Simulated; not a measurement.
# V_Al-Bi_N (0) in a 54-atom cell of AlN (F-43m), part 2 of 2

How does the lattice of AlN (F-43m) respond to V_Al-Bi_N at charge 0, and which states lie at the filling edge? The model is a cell of 54 host atoms with 1 site emptied and Bi put on another atom's site.

Plane-wave PAW DFT, r2SCAN; relaxation and single points of a defect supercell.

So far: Starting point; Relaxation, r2SCAN.

## (2) Relaxation, r2SCAN (continued)

Level of this step: plane-wave PAW DFT, r2SCAN; relaxation of all atoms of a defect supercell; PAW set soft_1.

Relaxation path:

| step | energy less that of the first step (eV) | largest force component (eV/Å) |
| --- | --- | --- |
| 1 | 0.0000 | 14.9460 |
| 2 | -11.7031 | 7.2675 |
| 3 | -15.8823 | 5.1389 |
| 4 | -18.0337 | 3.4019 |
| 5 | -18.9932 | 1.6328 |
| 6 | -19.3829 | 0.3098 |
| 7 | -19.4798 | 0.1363 |
| 8 | -19.4734 | 0.3305 |
| 9 | -19.4967 | 0.0430 |
| 10 | -19.4974 | 0.0389 |
| 11 | -19.4976 | 0.0073 |

Relaxation step 8 was tried and not accepted.

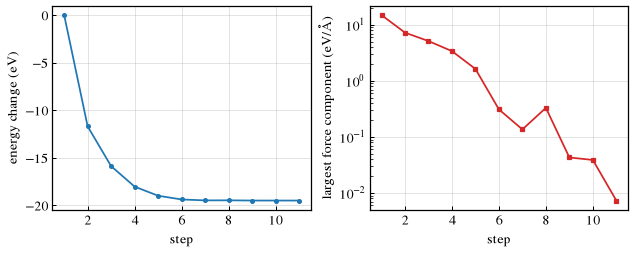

Energy and largest force along the relaxation.

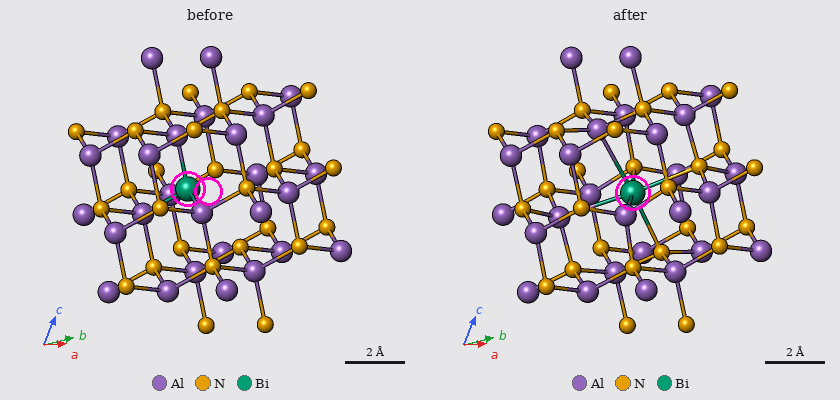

Before and after: the atoms that start within 5 Å of the centre. Bi30, which moves most, is ringed if it is among them. A ring with no atom in it marks the empty centre.

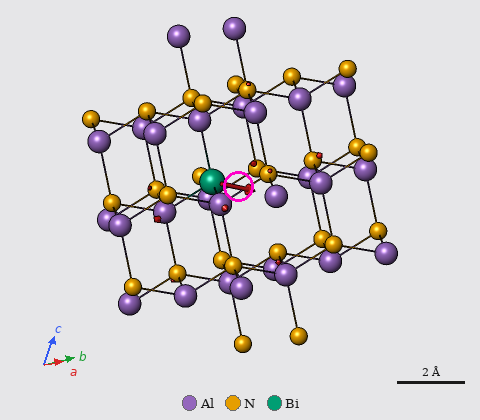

Displacements in the relaxation from the typed sites near the centre, exaggerated, the mean shift taken out; the longest in the cell stands for 1.15 Å. A ring marks the centre wherever it is empty.

The atoms that moved most (Å, from the sites as typed, ahead of the random displacement, the mean shift of all atoms taken out):

| atom | dx | dy | dz | length |
| --- | --- | --- | --- | --- |
| Bi30 | 0.636 | -0.714 | 0.637 | 1.149 |
| Al29 | -0.105 | -0.189 | -0.105 | 0.240 |
| Al46 | -0.083 | 0.112 | 0.151 | 0.205 |
| Al25 | 0.150 | 0.112 | -0.082 | 0.205 |
| N35 | 0.097 | 0.122 | 0.097 | 0.183 |
| N34 | -0.133 | -0.072 | 0.092 | 0.177 |
| N18 | 0.092 | -0.070 | -0.132 | 0.175 |
| N12 | -0.006 | -0.030 | -0.089 | 0.094 |

The largest force component ends at 0.0073 eV/Å, within the tolerance of 0.02 eV/Å. The energy fell by 19.50 eV, counted from the randomly displaced start.

The atoms nearest to the centre after the run:

| atom | distance (Å) |
| --- | --- |
| Bi30 | 0.213 |
| N34 | 2.522 |
| N18 | 2.531 |
| N35 | 2.544 |
| Al46 | 2.545 |
| Al25 | 2.556 |
| Al29 | 2.572 |
| Al52 | 3.243 |
| Al33 | 3.247 |
| Al50 | 3.251 |
| Al31 | 3.251 |
| Al17 | 3.254 |
| Al13 | 3.266 |
| N45 | 3.281 |
| N47 | 3.296 |
| N8 | 3.296 |

## (3) Single point

Defect states can disperse in a cell of this size, so the energy is taken again at a 2×2×2 shifted mesh, on the relaxed structure. This run also reports how far each state near the gap is spread, and the spin density at the nuclei.

The sampling is now a 2×2×2 shifted mesh.

Contents of q0_M1.point/input.yaml:

```yaml
crystal:
  checkpoint: "../q0_M1.relax.run"
  host: checkpoint
basis:
  ecutwfc: 500
  xc_grid: 2
hamiltonian:
  xc: r2scan
  pseudopotentials: { kind: paw, paw: { folder: soft_1 } }
kpoints:
  mp_grid: { grid: [2, 2, 2], shift: [0.5, 0.5, 0.5] }
magnetization:
  spin_polarized: true
  initial_magnetization: 1
  spin_locking: { lock_magnetization: hard }
scf:
  occupations: { method: fermi_dirac, width: 0.01 }
  max_iter: 80
output:
  forces: true
  eigenvalues: true
  charged_corrections:
    epsilon: 4.64
    static_epsilon: 8.51
    defect_position: [0.375, 0.541667, 0.708333]
  eigenstates: { localisation: true }
  populations: true
  efg: {}
checkpoint:
  read: "../q0_M1.relax.run"
  write: "../q0_M1.point.run"
  compress: false
  write_wavefunctions: false
  write_every: 100000
```

The run is started by

```sh
> dft run input.yaml --threads 4 --pin off --max-ram 7536MiB --backend cpu --events-out ev --progress --plain --runs-dir out
```

Numbers of over 12 decimals in the logs are rounded to 6 here.

The program printed:

```text
[...]
crystal.checkpoint: the structure is that of <dir>, a `relax` run, at its step 11: its result, under r2scan at a charge of 0 e; 53 atoms read, 0 with a starting moment; crystal.structure_sha256 for this input is
Bi: output.efg is read without spin–orbit coupling, which moves field gradients at and beside such atoms by some per cent and up to a factor of two; PAW files take it under magnetization.noncollinear and magnetization.spin_orbit
[...]
Crystal: 53 atoms, lattice volume = 563.102 Å³
Basis set: ecut = 500 eV, 14331 PW (Γ), exchange–correlation on 144×144×144 points (8 copies of the dense FFT grid, shifted against one another)
Bands: 165, of which v1, the nominal top of the filled ones, is band 112 counted from 1 (111 counted from 0)
Symmetry: 1 space group operations
[...]
k-points: 4 of 8 (time reversal used)
[...]
Stability of the state it starts from, as read at its close in the collinear treatment: not read, because the mixer in use, unlike msr1, does not test its closes by its own steps (another_mixer); its run was given moments
Starting moments: Σ|m| = 1 μB on 53 of 53 sites; this step starts from the density that it was given
[...]
SCF iter  11: F=-36543.980733 eV  HF=-36543.980733 eV  |F-HF|=7.72e-9  |Δ(HF+E_count)|=   4.79e-8  Δρ=1.13e-6 (↑1.13e-6 ↓1.11e-6)  dr2=1.93e-8  dr2_τ=2.01e-10  dr2_m=7.09e-10  M=1.000 μB ∫|m|=2.220 μB  ethr=4.48e-11  ⟨swp⟩=14.5  Hψ=7344  notcnv=0
SCF 1 converged in 11 iterations: F = -36543.980733 eV  dr2 = 1.93e-8
[...]
this state was not tested for a lower state beside it, because the mixer in use, unlike msr1, does not test its closes by its own steps (another_mixer; see scf.mixing.algorithm and scf.lower_state_search)
SCF converged after 11 iterations
Magnetization: 1.0000 μB (112.0000 up, 111.0000 down)
Absolute magnetization: 2.2288 μB (∫|ρ↑−ρ↓|, with the PAW one-centre terms)
[...]
Per-site moments (μB) at R_I (Å): [(8.691933753680703e-5, 0.779723), (0.000443785, 0.777888), (-4.547778866788487e-6, 0.778877), [... 50 left out ...]
Free energy (F): -36543.980733 eV
[...]
Internal energy: -36543.980733 eV  (E = F + TS)
E sigma→0 (E₀):  -36543.980733 eV
Fermi energy:    9.987681 (↑ 10.017906, ↓ 9.920655) eV
[...]
--- Forces (eV/Å), atoms counted from 1 ---
  atom   1  Al     0.05197068     0.02191978     0.03524051
  atom   2  N     -0.04225962    -0.06300366    -0.04748421
  [... 15 atoms left out ...]
  atom  18  N     -0.07810912     0.02946797    -0.02168485
  [... 6 atoms left out ...]
  atom  25  Al    -0.22930881     0.11339073    -0.12117538
  [... 3 atoms left out ...]
  atom  29  Al    -0.03996387     0.13391810    -0.04050680
  atom  30  Bi     0.21659314    -0.30495029     0.21866905
  [... 2 atoms left out ...]
  atom  33  Al     0.05811317     0.00682044     0.11960893
  atom  34  N     -0.01940241     0.03689747    -0.08332669
  atom  35  N     -0.14081785     0.01661827    -0.13883366
  [... 10 atoms left out ...]
  atom  46  Al    -0.11999451     0.11270871    -0.23365234
  [... 3 atoms left out ...]
  atom  50  Al    -0.00131169     0.00312420     0.00752104
  [... 1 atom left out ...]
  atom  52  Al    -0.00151458     0.10534940     0.11739828
  [... 1 atom left out ...]
  max |Σ_I F_I| component: 2.42e-2 eV/Å
--- PAW observables at the nuclei: V_zz in 10²¹ V/m², potentials from the cell's mean, atoms counted from 1 ---
  [... 34 lines on atoms farther from the defect left out ...]
  atom  18  N  V_zz =    +3.112808   η = 0.0300   by run symmetry: allowed
            electrostatic potential = -517.346130 V   contact ρ = 1412.480736 e/Å³   contact ρ_s (e/Å³): all electrons +1.132161, valence +1.352638
  [... 12 lines on atoms farther from the defect left out ...]
  atom  25  Al V_zz =    +4.245796   η = 0.1425   by run symmetry: allowed
[...]
atom  29  Al V_zz =    +3.766629   η = 0.1578   by run symmetry: allowed
[...]
atom  30  Bi V_zz =   -69.338944   η = 0.5864   by run symmetry: allowed
[...]
atom  33  Al V_zz =    -0.787775   η = 0.5619   by run symmetry: allowed
[...]
atom  34  N  V_zz =    +3.107333   η = 0.0289   by run symmetry: allowed
[...]
atom  35  N  V_zz =    +2.384924   η = 0.0874   by run symmetry: allowed
[...]
atom  46  Al V_zz =    +4.255958   η = 0.1453   by run symmetry: allowed
[...]
atom  50  Al V_zz =    -0.859176   η = 0.9103   by run symmetry: allowed
[...]
atom  52  Al V_zz =    -1.143627   η = 0.5392   by run symmetry: allowed
[...]
--- Band table (eV; the first three rows and the last of 8) ---
[...]
[... further k-points left out ...]
--- Löwdin populations: 53 sites ---
  site symbol       q [e]    m [muB]
     0     Al      1.8850     0.0000
     1      N      6.0494     0.0006
  [... 15 atoms left out ...]
    17      N      6.0008     0.2406
  [... 6 atoms left out ...]
    24     Al      2.0993     0.2145
  [... 3 atoms left out ...]
    28     Al      2.1191    -0.1504
    29     Bi     14.2863     0.2336
  [... 2 atoms left out ...]
    32     Al      1.8967    -0.0055
    33      N      6.0008     0.2416
    34      N      6.0167    -0.2419
  [... 10 atoms left out ...]
    45     Al      2.0990     0.2138
  [... 3 atoms left out ...]
    49     Al      1.8979    -0.0058
  [... 1 atom left out ...]
    51     Al      1.8949     0.0087
  [... 1 atom left out ...]
  spilling = 0.008012 (of n_electrons = 223.000000)
```

Wall time 1.8 min (4 threads of Arm Neoverse V1, shared host); peak memory 3 GiB; 7.1 min of CPU time.

In the SCF lines HF is the Harris–Foulkes energy and dr2 the Hartree energy of the density residual, in eV; the loop may stop once dr2 is under the threshold and the program's other checks hold. Hψ counts applications of the Hamiltonian.

Under r2SCAN at a 2×2×2 shifted mesh the largest force component on this structure is 0.30 eV/Å, so it isn't at rest in these settings.

From eigenstates.tsv, first k-point; energies on the run's zero. The participation number counts the atoms that a state is spread over, of 53; bands count from 0.

| spin | band | energy (eV) | occupation | participation | largest share on | share |
| --- | --- | --- | --- | --- | --- | --- |
| down | 105 | 6.724 | 1.00 | 27.8 | N53 | 0.06 |
| down | 106 | 6.844 | 1.00 | 26.3 | N35 | 0.10 |
| down | 107 | 6.856 | 1.00 | 27.9 | N37 | 0.06 |
| down | 108 | 6.921 | 1.00 | 16.8 | N35 | 0.17 |
| down | 109 | 7.233 | 1.00 | 7.9 | N34 | 0.21 |
| down | 110 | 9.590 | 1.00 | 7.5 | Bi30 | 0.25 |
| down | 111 | 10.787 | 0.00 | 8.8 | Bi30 | 0.26 |
| down | 112 | 10.884 | 0.00 | 9.9 | Bi30 | 0.20 |
| down | 113 | 12.033 | 0.00 | 41.6 | Al29 | 0.04 |
| down | 114 | 12.175 | 0.00 | 43.5 | Al9 | 0.05 |
| down | 115 | 12.260 | 0.00 | 47.4 | Al29 | 0.04 |
| up | 106 | 6.801 | 1.00 | 23.6 | N49 | 0.08 |
| up | 107 | 6.860 | 1.00 | 29.3 | N43 | 0.06 |
| up | 108 | 7.001 | 1.00 | 7.9 | N35 | 0.30 |
| up | 109 | 7.020 | 1.00 | 15.5 | N49 | 0.11 |
| up | 110 | 9.624 | 1.00 | 10.4 | Bi30 | 0.23 |
| up | 111 | 9.776 | 1.00 | 8.7 | Bi30 | 0.25 |
| up | 112 | 10.492 | 0.00 | 9.6 | Bi30 | 0.20 |
| up | 113 | 12.011 | 0.00 | 41.6 | Al46 | 0.04 |
| up | 114 | 12.130 | 0.00 | 43.4 | Al25 | 0.05 |
| up | 115 | 12.207 | 0.00 | 45.8 | Al29 | 0.05 |
| up | 116 | 12.629 | 0.00 | 48.4 | Al29 | 0.04 |

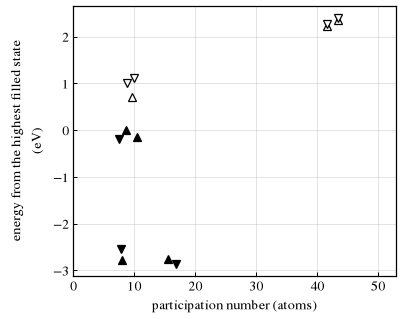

States next to the filling edge at the first k-point: energy against spread. Filled marks are occupied, open marks empty; triangles up and down are the spins.

Under r2SCAN at the first k-point of a 2×2×2 shifted mesh, the highest filled state is spin up, spread over 9 of 53 atoms, and the lowest empty one, 0.72 eV above it, is spin up, spread over 10 of 53 atoms.

Löwdin populations of the atoms near the centre, and their excess over far atoms of the same element, which can also hold differences between inequivalent host sites (the log counts sites from 0):

| atom | distance from the centre (Å) | electrons | excess |
| --- | --- | --- | --- |
| Bi30 | 0.21 | 14.286 | - |
| N34 | 2.52 | 6.001 | -0.049 |
| N18 | 2.53 | 6.001 | -0.049 |
| N35 | 2.54 | 6.017 | -0.033 |
| Al46 | 2.55 | 2.099 | 0.213 |
| Al25 | 2.56 | 2.099 | 0.213 |
| Al29 | 2.57 | 2.119 | 0.233 |
| Al52 | 3.24 | 1.895 | 0.009 |

The largest moments in the atoms' spheres: N35 -0.18, N34 0.18, N18 0.18, Bi30 0.07, N45 0.05, N8 0.05 μB.

From the caveats of place-levels on the r2SCAN run of this state at a 2×2×2 shifted mesh, each cut to its opening words:

- charge 0 (1 μB): its sublattices stand up to 0.0108 Å off the host's, which by the two runs' forces adds about +0.02 eV to its energy against the host's, and moves the band [...]
- charge 0 (1 μB): its displacements don't fall off away from the defect: farther atoms stand 0.027 Å off the host's places
- charge 0 (1 μB): flagged: stability check not made

## (4) Results

- charge: 0
- total moment: 1.00 μB, locked in the input
- energy gained in the first finished relaxation of this state as set up: 19.50 eV, from the randomly displaced start
- largest displacement from the ideal sites: 1.15 Å
- atoms nearest to the centre: Bi 0.21, N 2.52, N 2.53, N 2.54, Al 2.55, Al 2.56, Al 2.57 Å
- highest filled state at the first k-point: spin up, spread over 9 of 53 atoms
- lowest empty state at the first k-point: 0.72 eV above it, spin up, spread over 10 of 53 atoms

At charge 0 the cell relaxes by 19.50 eV from its start (a figure that depends in part on that start) in its first finished relaxation; after the last one (r2SCAN) atoms stand up to 1.15 Å from the ideal sites; at the first k-point the highest filled state is spread over 9 of 53 atoms and the lowest empty one lies 0.72 eV above it. place-levels (r2SCAN) holds charge 0 at 1 μB, and puts (+1/0) at 3.00 eV and (0/−1) at 3.26 eV above the valence top, with a gap of 3.92 eV. The energy fell by 19.498 eV from the randomly displaced start; against the sites as typed, Bi30 ends farthest off, by 1.15 Å, once the mean shift is taken out. Limits: r2SCAN makes the gap too small and tends to spread out bound carriers; spin–orbit coupling, which can matter with heavy atoms, is left out; force components of up to 0.30 eV/Å remain in a run at the final settings.

[Logs are printed without paths, hosts, clocks, repeated set-up lines and the standing remarks that a program may print on its own settings, such as how far it seeks lower states.]

[Hosts, paths, dates, database ids (printed as entryN), source tags and the programs' standing remarks are cut or masked in the printed files.]

[A defect's name tells the site on which it was built; relaxed atoms can leave that site.]

[For some hosts the program warned that the k-mesh of the response run may be too coarse for force constants and the static dielectric constant; such warnings are not shown here.]
